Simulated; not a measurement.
## Fe₃N: band-structure calculation

The run: band-structure calculation of Fe₃N (P6₃22, 8 atoms in the cell). Method and program: DFT r2SCAN, scalar-relativistic, plane waves, PAW, spin-polarised.

The structure derives from an entry of the Crystallography Open Database. Figures and captions count atoms from 1; the log counts them from 0 in places.

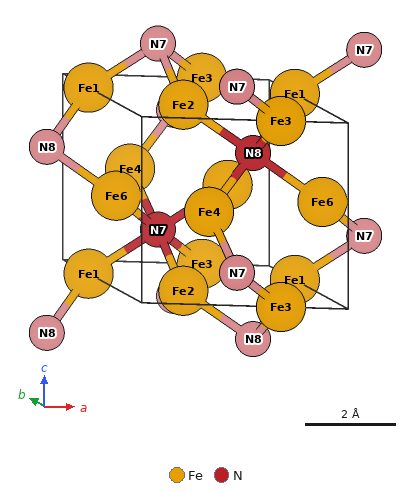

*The structure as given in the input (ball-and-stick view of the cell of the calculation, seen slightly off an axis; neighbours outside the cell are drawn fainter; atoms are numbered from 1 in the order of the input).*

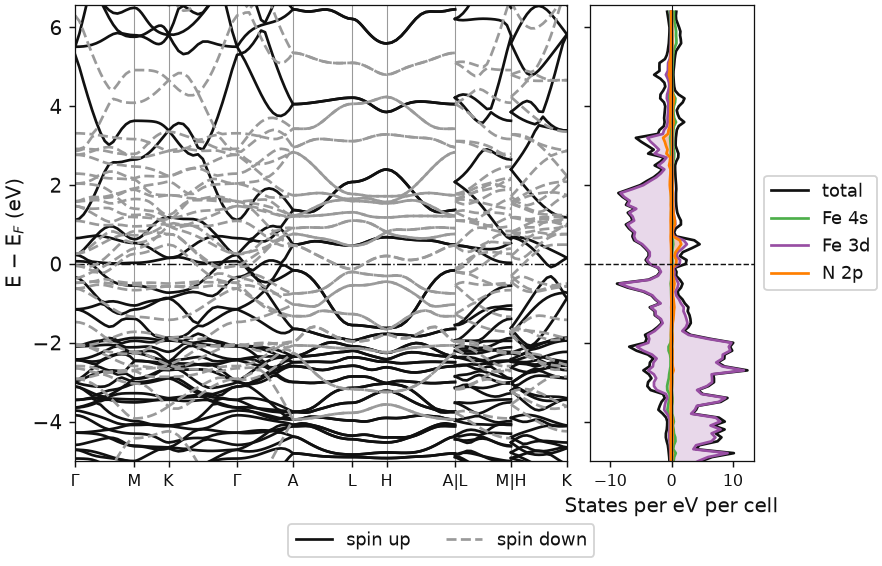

*Band structure along Γ–M–K–Γ–A–L–H–A|L–M|H–K and density of states (projected on Löwdin-orthogonalised atomic shells), with energies from the Fermi level.*

Bands cross the Fermi level: a metal at this level of theory.

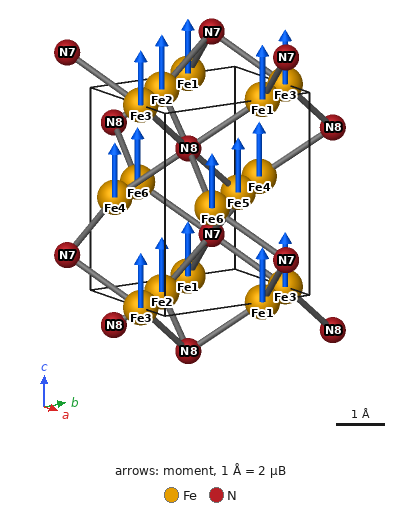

*Magnetic moments of the sites as blue arrows (ball-and-stick view of the cell of the calculation, seen slightly off an axis; bonded neighbours outside the cell are drawn too; atoms are numbered from 1 in the order of the input); small moments hardly show. The run is collinear, so the axis drawn is arbitrary.*

Site moments: all 6 Fe atoms (2.32 μB); N7, N8 (−0.07 μB). They are counted near the atoms and needn't add up to the moment of the cell.

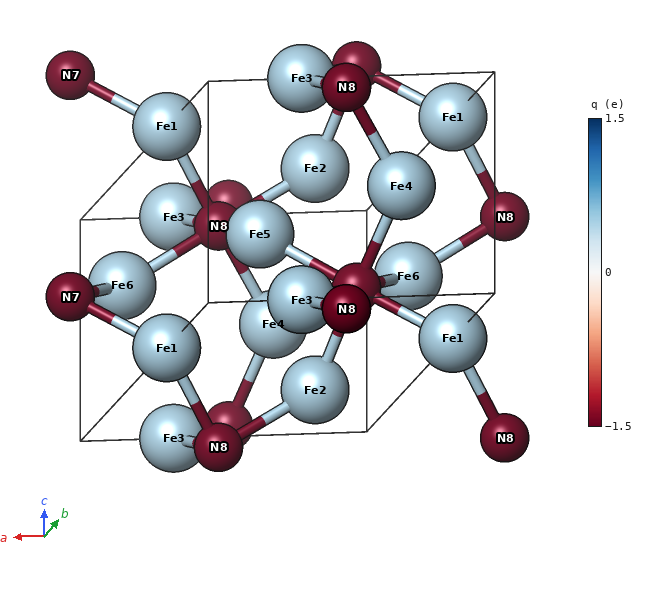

*Bader charges, as the colour of each atom (ball-and-stick view of the cell of the calculation, seen at an oblique angle; bonded neighbours outside the cell are drawn too; atoms are numbered from 1 in the order of the input).*

By element: Fe +0.48 and N −1.45 e.

The input and output of the run follow.

### The input
```yaml
crystal:
  lattice:
    - [4.6725411453, 0.0, 0.0]
    - [-2.3362705727, 4.0465393321, 0.0]
    - [0.0, 0.0, 4.2859839542]
  atoms:
    - { symbol: Fe, position: [0.0, 0.6743610436, 0.0], spin: 2.55 }
    - { symbol: Fe, position: [0.3256389564, 0.3256389564, 0.0], spin: 2.55 }
    - { symbol: Fe, position: [0.6743610436, 0.0, 0.0], spin: 2.55 }
    - { symbol: Fe, position: [0.3256389564, 0.0, 0.5], spin: 2.55 }
    - { symbol: Fe, position: [0.6743610436, 0.6743610436, 0.5], spin: 2.55 }
    - { symbol: Fe, position: [0.0, 0.3256389564, 0.5], spin: 2.55 }
    - { symbol: "N", position: [0.3333333333, 0.6666666667, 0.25] }
    - { symbol: "N", position: [0.6666666667, 0.3333333333, 0.75] }
basis:
  ecutwfc: 500
  ecutrho_ratio: 4
kpoints:
  mp_grid: { grid: [8, 8, 8] }
  band_path:
    path:
      - [[0.0, 0.0, 0.0], [0.5, 0.0, 0.0], [0.33333333, 0.33333333, 0.0], [0.0, 0.0, 0.0], [0.0, 0.0, 0.5], [0.5, 0.0, 0.5], [0.33333333, 0.33333333, 0.5], [0.0, 0.0, 0.5]]
      - [[0.5, 0.0, 0.5], [0.5, 0.0, 0.0]]
      - [[0.33333333, 0.33333333, 0.5], [0.33333333, 0.33333333, 0.0]]
    npoints: 14
hamiltonian:
  xc: r2scan
scf:
  occupations: { method: gaussian, width: 0.05 }
  n_extra_bands: 43
output:
  forces: true
  stress: true
  eigenvalues: true
  populations: true
  dos: { projected: true, de: 0.02, nscf_kmesh: { grid: [12, 12, 12] } }
  bader: true
magnetization:
  spin_polarized: true
checkpoint:
  read: start.run
  write: ck
  compress: false
  write_wavefunctions: false
  write_every: 100000
```

Command:
```bash
dft run input.yaml --threads 4 --pin off --max-ram 10240MiB --backend cpu --events-out ev --progress --plain --runs-dir out
```

### Log
```
Warning: checkpoint.read: spin seed differs: saved be9699bc241a…, current e90e054aa24c…; the loaded state replaces the seed-built initial guess (but the starting_ns of a DFT+U solve that opens without the state's occupation matrices), so the run may converge into the producing seed's basin, or, where the symmetry group that follows from this deck's starting moments and starting_ns does not hold the saved magnetisation, lose that magnetisation at its first build. Where atoms have moved since the state was saved, this difference can also decide whether moments are moved with them. A self-consistent run of this deck without the state starts from its starting moments and, under a DFT+U term, its starting_ns
scf.n_extra_bands = 43 over 53 filled bands (N_el = 106.0): the run solves 96 bands
Engine: dft, aarch64-unknown-linux-gnu
Pseudopotentials: kind: paw
Pseudopotential: Fe, paw, valence charge 16, recommended cutoff 500 eV (meta_gga), Fe.paw
Pseudopotential: N, paw, valence charge 5, recommended cutoff 500 eV (meta_gga), N.paw
Functional definition: r2SCAN
  parameter k0 = 0.174
  parameter k1 = 0.065
  parameter a1 = 4.9479
  exchange = r2scan_x(k0 = k0, k1 = k1, a1 = a1)
  correlation = r2scan_c
Crystal: 8 atoms, lattice volume = 81.038 Å³
Basis set: ecut = 500 eV, 2085 PW (Γ), exchange–correlation on 144×144×128 points (64 copies of the dense FFT grid, shifted against one another)
Bands: 96, of which v1, the nominal top of the filled ones, is band 53 counted from 1 (52 counted from 0)
Symmetry: 12 space group operations
Space group: P6322 (ITA 182), of the structure as read, at distance tolerance 4.3e-5 Å
Magnetic group: BNS 182.179 (UNI 1409), of the structure as read, at distance tolerance 4.3e-5 Å
k-points: 50 of 512 (time reversal used)
Non-local potential: Fe, projectors of the file, l = 0: 3, l = 1: 2, l = 2: 3, l = 3: 1
Non-local potential: N, projectors of the file, l = 0: 2, l = 1: 2, l = 2: 1
PAW form: soft (Blöchl's): semilocal exchange-correlation on the pseudo side does not see the compensation charge
PAW frozen core: Fe, regenerated for the run's functional (the file was generated under x = pbe(κ = 0.804, μ = 0.2195149727645171), c = pbe(β = 0.06672455060314922))
PAW frozen core: N, regenerated for the run's functional (the file was generated under x = pbe(κ = 0.804, μ = 0.2195149727645171), c = pbe(β = 0.06672455060314922))
PAW one-centre angular grid: Fe, 590 points (default); XC on 160 Gauss nodes
PAW one-centre angular grid: N, 302 points (default); XC on 160 Gauss nodes
Initial density: read from a saved state, or passed on in memory by an earlier SCF of this step, an earlier step, the calling program or the single point that the run made first
Stability of the state it starts from, as read at its close in the collinear treatment: not read, because the mixer in use, unlike msr1, does not test its closes by its own steps (another_mixer); its run was given moments
Starting moments: Σ|m| = 15.3 μB on 6 of 8 sites; this step starts from the density that it was given
Initial wavefunctions: pseudopotential atomic-orbital guess
Functional: x = r2scan, c = r2scan; τ floored in thin density (d = 2e-4 eV/Å³)
iter 1 solved again at ethr=3.55e-8 eV; its pass at ethr=3.10e-3 eV (dr2=3.76e-5 eV) is discarded
SCF iter   1: F=—  HF=-27684.942734 eV  |F-HF|=—  |Δ(HF+E_count)|=         —  Δρ=2.39e-7 (↑1.84e-7 ↓2.39e-7)  dr2=8.25e-11  dr2_τ=3.91e-12  dr2_m=5.27e-12  M=14.098 μB ∫|m|=15.735 μB  β_m=1.20  ethr=3.55e-8  ⟨swp⟩=4.7  Hψ=71678  notcnv=0  defer=4
eigensolver tolerance schedule: the retry pair's looser diagonalisation over-reported the residual by 455767.55 of it (diagonalisation noise at an unbounded share of the residual, at the tolerance the schedule requests for it); recorded, not acted on — ethr = c·dr2/N_el stays at c = 1.0e-1
preconditioner: auto → Kerker (q_TF=auto, 2.853 Å⁻¹)  [metal: Δε(μ)=0.004 eV  Ē_g=17.950 eV  σ=0.050 eV  W_gap=0.05  n_scr=26 (ndim 8)  ℏωp=31.4 eV  f_vac=0.000  D(μ)=5.65/eV (n_scr^D=70)]
spin=Collinear: Kerker preconditioning applied to the charge; magnetization (m = ρ↑ − ρ↓) channel mixes plain (no charge-response kernel on spin).
SCF iter   2: F=-27684.942747 eV  HF=-27684.942747 eV  |F-HF|=7.28e-11  |Δ(HF+E_count)|=   1.28e-5  Δρ=1.07e-7 (↑8.74e-8 ↓1.07e-7)  dr2=1.08e-11  dr2_τ=2.88e-12  dr2_m=2.92e-12  M=14.098 μB ∫|m|=15.735 μB  ethr=1.00e-12  ⟨swp⟩=7.8  Hψ=36000  notcnv=0
SCF 1 converged in 2 iterations: F = -27684.942747 eV  dr2 = 1.08e-11
  greatest PAW one-centre occupation: 1.005 electrons in one spin orbital (limit 2), on the Fe atom at site 2 (counted from 0), in its partial waves of l = 1
this state was not tested for a lower state beside it, because the mixer in use, unlike msr1, does not test its closes by its own steps (another_mixer; see scf.mixing.algorithm and scf.lower_state_search)
NSCF: frozen V_eff on 129 k-points
NSCF: frozen V_eff on 133 k-points
SCF converged after 2 iterations
Magnetization: 14.0981 μB (60.0491 up, 45.9509 down)
Absolute magnetization: 15.7363 μB (∫|ρ↑−ρ↓|, with the PAW one-centre terms)
Spin contamination: 0.4252 ħ² per cell (⟨S²⟩ above its minimum at these occupations)
Per-site moments (μB) at R_I (Å): [(2.3190398877155656, 0.7860524260693084), (2.3190398877155682, 0.7860524260693085), (2.3190398877155682, 0.7860524260693085), (2.319039887715568, 0.7860524260693085), (2.3190398877155673, 0.7860524260693086), (2.3190398877155647, 0.7860524260693084), (-0.07009229058922008, 0.7860524260693085), (-0.07009229058922048, 0.7860524260693084)]
Free energy (F): -27684.942747 eV
Harris-Foulkes:  -27684.942747 eV  (|F-HF|=7.28e-11)
Internal energy: -27684.935680 eV  (E = F + TS)
E sigma→0 (E₀):  -27684.939213 eV
Entropy (-TS):   -0.007067 eV (-0.883 meV/atom)
Fermi energy:    18.129504 eV
--- Per-component energies (eV) ---
  E_band       = -1448.797976
  E_kinetic    = 2361.261041
  E_local      = -13300.256829  (includes V_loc(G=0)·N_el)
  E_nonlocal   = 1427.926977
  E_hartree    = 5558.435628
  E_xc         = -797.366583
  E_vxc        = -1175.737552  (∫ρ·V_xc dr)
  E_paw        = -8527.826721  (= ΣΔE_a)
  E_vpaw       = -1960.872562  (= ΣTr[D̂ρ^β])
  E_aug_tail   = 0.001758  (compensation charges beyond the density's cutoff)
  E_vtau       = 82.008093  (kinetic-family band-sum trace: ∫τ·v_τ [+ j·A + Jᵃ·Aᵃ] dr)
  E_ewald      = -14405.314974
  E_core_change = -1.795979  (= ΣΔE_core)
  E_smearing   = -0.007067  (= −TS)
  E_closure    = 0.000000  (closes the sum)
  Σ components = -27684.942747   (vs F -27684.942747, Δ=0.00e0)
--- Forces (eV/Å), atoms counted from 1 ---
  atom   1  Fe    -0.00275397     0.00477001    -0.00000000
  atom   2  Fe    -0.00275397    -0.00477001    -0.00000000
  atom   3  Fe     0.00550793     0.00000000    -0.00000000
  atom   4  Fe    -0.00550793    -0.00000000    -0.00000000
  atom   5  Fe     0.00275397     0.00477001    -0.00000000
  atom   6  Fe     0.00275397    -0.00477001    -0.00000000
  atom   7  N     -0.00000000     0.00000000    -0.00000000
  atom   8  N     -0.00000000    -0.00000000    -0.00000000
  max |Σ_I F_I| component: 1.70e-16 eV/Å
--- Stress (GPa, compression-positive) ---
       -0.067460      -0.000000       0.000000
       -0.000000      -0.067460      -0.000000
       -0.000000      -0.000000      -0.046146
  P = ⅓ Tr σ = -0.0604 GPa (-0.604 kbar)
--- Band table (eV; the first three rows and the last of 100) ---
  k-point 0 ↑: bands = ["-74.5962", "-74.5565", "-74.5544", "-74.5544", "-74.5509", "-74.5509", "-39.5242", "-39.4050", "-39.4050", "-39.3904", "-39.3904", "-39.3596", "-39.3135", "-39.2855", "-39.2355", "-39.2226", "-39.2226", "-39.2114", "-39.2114", "-39.1639", "-39.1639", "-39.1303", "-39.1303", "-39.1074", "-0.6881", "0.4927", "9.4101", "10.1062", "10.1062", "10.4580", "10.4580", "11.0873", "11.4543", "13.1917", "13.4151", "13.4151", "13.5375", "13.8482", "13.8482", "14.2919", "14.4122", "14.4867", "14.4867", "14.6790", "14.6790", "15.0195", "15.0195", "15.1261", "15.1563", "15.1563", "15.6911", "15.6911", "15.7077", "16.0372", "16.0500", "16.0500", "16.9795", "16.9795", "17.7955", "18.1976", "18.3610", "18.3610", "18.7831", "19.2434", "23.4366", "23.6405", "23.6405", "25.3838", "25.9568", "25.9568", "28.4200", "29.4995", "29.4995", "29.9211", "29.9211", "32.2203", "32.3639", "32.3639", "32.5209", "32.5209", "34.8292", "35.0242", "37.2156", "37.2156", "38.7357", "41.1348", "42.8850", "43.1147", "44.1305", "44.3870", "44.3870", "44.4662", "44.4662", "45.9901", "45.9901", "46.5296"]
  k-point 1 ↑: bands = ["-74.5947", "-74.5580", "-74.5544", "-74.5541", "-74.5512", "-74.5509", "-39.5169", "-39.4309", "-39.4177", "-39.3789", "-39.3650", "-39.3649", "-39.3106", "-39.2800", "-39.2463", "-39.2384", "-39.2359", "-39.2019", "-39.1898", "-39.1615", "-39.1590", "-39.1308", "-39.1293", "-39.1153", "-0.6398", "0.4525", "9.4216", "9.8688", "10.1676", "10.3646", "10.7214", "10.7529", "11.8255", "13.2353", "13.3738", "13.5692", "13.5820", "13.8384", "13.8891", "14.2601", "14.3849", "14.3937", "14.4845", "14.5301", "14.7258", "14.9957", "15.0853", "15.0913", "15.1238", "15.3845", "15.5986", "15.7121", "15.7568", "15.9029", "16.0271", "16.0417", "16.8087", "17.1617", "17.8890", "17.9312", "17.9409", "18.7355", "18.7391", "19.6381", "22.9640", "23.6580", "24.0541", "25.0914", "25.1485", "26.2268", "28.7342", "28.7344", "29.0151", "30.1591", "31.2217", "31.9416", "32.1249", "32.6957", "33.3287", "33.4802", "34.0970", "35.1225", "37.3817", "37.4162", "38.9983", "40.6713", "42.1374", "43.5375", "44.0003", "44.0079", "44.1409", "44.6824", "44.6832", "45.5424", "45.5458", "45.9976"]
  k-point 2 ↑: bands = ["-74.5904", "-74.5623", "-74.5542", "-74.5536", "-74.5517", "-74.5511", "-39.4966", "-39.4522", "-39.4423", "-39.3803", "-39.3563", "-39.3455", "-39.3022", "-39.2664", "-39.2642", "-39.2581", "-39.2463", "-39.1892", "-39.1766", "-39.1551", "-39.1460", "-39.1375", "-39.1322", "-39.1265", "-0.5031", "0.3355", "9.4639", "9.6905", "9.9050", "10.3381", "10.6033", "10.9001", "12.3543", "13.3475", "13.4465", "13.7053", "13.8032", "13.8730", "13.9077", "14.1908", "14.2658", "14.3121", "14.4132", "14.4482", "14.6676", "14.7249", "15.1768", "15.2681", "15.3299", "15.5220", "15.5456", "15.6003", "15.6290", "15.7815", "15.9442", "16.0072", "16.5916", "17.4583", "17.4808", "17.6672", "18.1847", "18.7058", "19.0304", "20.0249", "22.2441", "24.0091", "24.2159", "24.2498", "25.0417", "25.7600", "28.2277", "28.2477", "29.7731", "30.3602", "31.0372", "31.9050", "32.5210", "33.9416", "34.0042", "34.7349", "35.0963", "35.3460", "37.8671", "37.9704", "38.6850", "40.4823", "40.8202", "42.2144", "42.6952", "43.4284", "43.7912", "44.4539", "44.6560", "45.0275", "45.4221", "45.7464"]
  k-point 49 ↓: bands = ["-70.7952", "-70.7952", "-70.7913", "-70.7913", "-70.7885", "-70.7885", "-35.9657", "-35.9657", "-35.8375", "-35.8375", "-35.8154", "-35.8154", "-35.5073", "-35.5073", "-35.4512", "-35.4512", "-35.3960", "-35.3960", "-35.3507", "-35.3507", "-35.2950", "-35.2950", "-35.2710", "-35.2710", "-0.0264", "-0.0264", "9.8558", "9.8558", "10.4002", "10.4002", "11.3581", "11.3581", "14.5319", "14.5319", "14.8928", "14.8928", "15.9099", "15.9099", "16.2772", "16.2772", "16.5676", "16.5676", "17.6494", "17.6494", "17.8388", "17.8388", "18.3003", "18.3003", "18.8094", "18.8094", "19.0582", "19.0582", "19.3140", "19.3140", "19.6812", "19.6812", "19.7322", "19.7322", "19.8474", "19.8474", "21.3966", "21.3966", "22.3202", "22.3202", "22.9893", "22.9893", "24.8488", "24.8488", "28.8249", "28.8249", "29.8809", "29.8809", "31.2683", "31.2683", "33.8543", "33.8543", "34.2999", "34.2999", "34.8514", "34.8514", "36.2249", "36.2249", "37.1918", "37.1918", "38.7185", "38.7185", "40.2332", "40.2332", "41.5474", "41.5474", "42.6269", "42.6269", "43.5637", "43.5637", "46.5202", "46.5202"]
--- Löwdin populations: 8 sites ---
  site symbol       q [e]    m [muB]
     0     Fe     15.5294     2.4252
     1     Fe     15.5294     2.4252
     2     Fe     15.5294     2.4252
     3     Fe     15.5294     2.4252
     4     Fe     15.5294     2.4252
     5     Fe     15.5294     2.4252
     6      N      5.7861    -0.0110
     7      N      5.7861    -0.0110
  spilling = 0.011808 (of n_electrons = 106.000000)
--- Bader charges: 8 sites ---
  site symbol  charge [e]  shift [e]    m [muB]
     0     Fe      0.4824     0.0017     2.3801
     1     Fe      0.4824     0.0017     2.3801
     2     Fe      0.4824     0.0017     2.3801
     3     Fe      0.4824     0.0017     2.3801
     4     Fe      0.4824     0.0017     2.3801
     5     Fe      0.4824     0.0017     2.3801
     6      N     -1.4472     0.0052    -0.0912
     7      N     -1.4472     0.0052    -0.0912
  estimated error of the sums over rays = 4.0e-4 e
```

### File bader_charges.tsv
```
# site	symbol	x_ang	y_ang	z_ang	partial_charge_e	electrons	volume_ang3	relative_density_drop	shared_charge_e	partial_wave_shift_e	spin_moment_mub
# quadrature_error_electrons = 4.0e-4
0	Fe	-1.5755	2.7288	0.0000	0.48240	25.51760	10.74	-	0.48240	0.00175	2.38007
1	Fe	0.7608	1.3177	0.0000	0.48242	25.51758	10.74	-	0.48242	0.00175	2.38007
2	Fe	3.1510	0.0000	0.0000	0.48242	25.51758	10.74	-	0.48242	0.00175	2.38007
3	Fe	1.5216	0.0000	2.1430	0.48240	25.51760	10.74	-	0.48240	0.00175	2.38007
4	Fe	1.5755	2.7288	2.1430	0.48242	25.51758	10.74	-	0.48242	0.00175	2.38007
5	Fe	-0.7608	1.3177	2.1430	0.48240	25.51760	10.74	-	0.48240	0.00175	2.38007
6	N	0.0000	2.6977	1.0715	-1.44722	8.44722	8.29	-	-1.44722	0.00525	-0.09115
7	N	2.3363	1.3488	3.2145	-1.44723	8.44723	8.29	-	-1.44723	0.00525	-0.09115
```

### File populations.tsv
```
# site	symbol	l	j	q_up	q_dn
# orbitals = lowdin
# n_electrons = 106.000000
# spilling = 0.011808
0	Fe	0_3S	-	0.991951	0.992592
0	Fe	0_4S	-	0.338550	0.391341
0	Fe	1_3P	-	2.997555	2.997540
0	Fe	2_3D	-	4.649227	2.170617
1	Fe	0_3S	-	0.991951	0.992592
1	Fe	0_4S	-	0.338550	0.391341
1	Fe	1_3P	-	2.997555	2.997540
1	Fe	2_3D	-	4.649227	2.170617
2	Fe	0_3S	-	0.991951	0.992592
2	Fe	0_4S	-	0.338550	0.391341
2	Fe	1_3P	-	2.997555	2.997540
2	Fe	2_3D	-	4.649227	2.170617
3	Fe	0_3S	-	0.991951	0.992592
3	Fe	0_4S	-	0.338550	0.391341
3	Fe	1_3P	-	2.997555	2.997540
3	Fe	2_3D	-	4.649227	2.170617
4	Fe	0_3S	-	0.991951	0.992592
4	Fe	0_4S	-	0.338550	0.391341
4	Fe	1_3P	-	2.997555	2.997540
4	Fe	2_3D	-	4.649227	2.170617
5	Fe	0_3S	-	0.991951	0.992592
5	Fe	0_4S	-	0.338550	0.391341
5	Fe	1_3P	-	2.997555	2.997540
5	Fe	2_3D	-	4.649227	2.170617
6	N	0_2S	-	0.807348	0.788595
6	N	1_2P	-	2.080173	2.109944
7	N	0_2S	-	0.807348	0.788595
7	N	1_2P	-	2.080173	2.109944
```

### Key numbers

```json
{"quantity": "outcome", "value": "converged"}
{"quantity": "space group (tolerance 0.01 Å)", "value": "P6₃22 (182)"}
{"quantity": "electrons treated", "value": "106"}
{"quantity": "free energy", "value": "−27684.9427 eV"}
{"quantity": "Fermi energy", "value": "18.130 eV"}
{"quantity": "gap on the k-point mesh", "value": "none (metallic)"}
{"quantity": "net moment of the cell", "value": "14.10 μB"}
{"quantity": "integrated absolute moment", "value": "15.74 μB"}
{"quantity": "pressure", "value": "−0.06 GPa"}
{"quantity": "largest force (length of the vector)", "value": "0.006 eV/Å"}
{"quantity": "hardware", "value": "4 threads of Arm Neoverse V2, 24 GiB of memory available, shared host"}
{"quantity": "wall time", "value": "3.2 min (CPU time 13 min)"}
{"quantity": "peak memory", "value": "1.5 GiB"}
```

### Notes

Warnings of the run: the state was not tested for a lower one.
